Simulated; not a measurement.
In doubt: masses and optical values from hybrid runs of this build are listed as unsure (in some of the runs), which bears on the screening that GW takes from such a start.

Two G0W0 runs on SnS2 (P6_3mc).

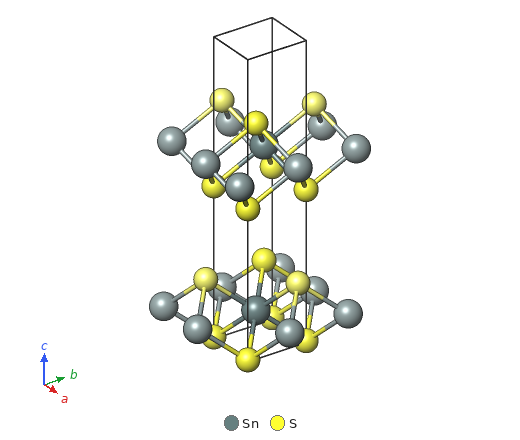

The structure (tin teal, sulfur yellow). Some periodic images of atoms are drawn too.

```
Sn S
1.0
     3.67585    0.00000    0.00000
    -1.83792    3.18338    0.00000
     0.00000    0.00000   12.33895
Sn S
2 4
Direct
  0.33333 0.66667 0.62501
  0.66667 0.33333 0.12501
  0.66667 0.33333 0.74340
  0.33333 0.66667 0.24340
  0.00000 0.00000 0.00659
  0.00000 0.00000 0.50659
```

The cell and positions are those that the Materials Project relaxed with its own functionals (PBE, PBE+U or r2SCAN), kept fixed. This is not the form that SnS2 usually takes at ambient conditions.

The first (start HSE06, 6×6×2 mesh, 497 empty bands, screening to 132 eV, PAW set soft_1 files; 1 × NVIDIA H100 80GB HBM3 (shared by 3 runs) with 4 threads of AMD EPYC 7R13 (Zen 3), shared host) gave, on its mesh: starting gap 2.24 eV, G0W0 gap 2.66 eV, RPA ε∞ (mean) 5.30, 65 s.

The second gave: starting gap 1.23 eV, G0W0 gap 2.15 eV, RPA ε∞ (mean) 7.41, 55 s.

What was changed in the input? Choose among start, files, mesh, bands and cutoff, frequency model or another key.

Changed: start from HSE06 to LDA and files from PAW set soft_1 to hard PAW. A jump of this size in the start, with ε∞ moving the other way, marks another functional. Other changes could give like numbers; this is the one that was made.

Limits: not at the basis limit; no spin-orbit coupling.

[Paths, hosts, dates, memory and timing lines, banners, echoed tables and standing remarks are left out of the program output.]

[Logs are printed without paths, hosts, clocks, repeated set-up lines and the standing remarks that a program may print on its own settings, such as how far it seeks lower states.]

[Runs of the session that timed out or met a known fault of the program may be left out.]

[Cells called generated may have been cut or substituted from an entry of the Crystallography Open Database or the Materials Project.]

[Hosts, paths, dates, database ids (printed as entryN), source tags and the programs' standing remarks are cut or masked in the printed files.]
